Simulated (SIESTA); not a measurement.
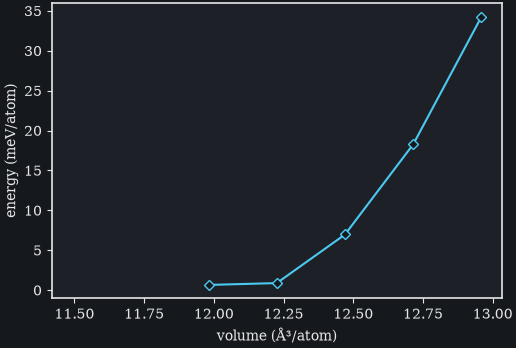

The picture above shows the energy against volume for TiO₂, space group C2/m (No. 12).

The given structure:
```cif
data_structure
_symmetry_space_group_name_H-M 'P 1'
_symmetry_Int_Tables_number 1
_cell_length_a 6.4354
_cell_length_b 6.4354
_cell_length_c 6.6162
_cell_angle_alpha 106.182
_cell_angle_beta 106.182
_cell_angle_gamma 34.036
_cell_volume 146.71
loop_
_atom_site_label
_atom_site_type_symbol
_atom_site_fract_x
_atom_site_fract_y
_atom_site_fract_z
_atom_site_occupancy
Ti1 Ti 0.90007 0.90007 0.28960 1
Ti2 Ti 0.19529 0.19529 0.28376 1
Ti3 Ti 0.09993 0.09993 0.71040 1
Ti4 Ti 0.80471 0.80471 0.71624 1
O1 O 0.36193 0.36193 0.29340 1
O2 O 0.26349 0.26349 0.65250 1
O3 O 0.86719 0.86719 0.99529 1
O4 O 0.73651 0.73651 0.34750 1
O5 O 0.94165 0.94165 0.63002 1
O6 O 0.13281 0.13281 0.00471 1
O7 O 0.63807 0.63807 0.70660 1
O8 O 0.05835 0.05835 0.36998 1
```

How it was computed, with SIESTA 5.4.2: DFT in numerical atomic orbitals with pseudopotentials, no spin polarisation; energies at scaled volumes of the given cell, shape and fractions fixed, counted from the fit's minimum, third-order Birch-Murnaghan fit. Level: PBE with D3(BJ).

k mesh 6×6×3; occupations Fermi–Dirac; smearing width 0.05 eV; potentials PseudoDojo 0.4 standard NC; program settings basis DZP, mesh cutoff 800 Ry.

The points at volume 11.49 Å³/atom and 11.74 Å³/atom are left out of the plot. What values does the calculation give there?

```json
{"volume (Å³/atom)": "11.49", "energy (meV/atom)": "20.25"}
{"volume (Å³/atom)": "11.74", "energy (meV/atom)": "6.86"}
```

Keep in mind: shape and atomic fractions are frozen while scaling, which makes layered, chain and framework solids too stiff.

Time and hardware: the PBE+D3(BJ) equation of state behind this (12 atoms in its input) took 54 min (wall time) on one thread of Arm Neoverse V1. The host was shared, so the time is rough.
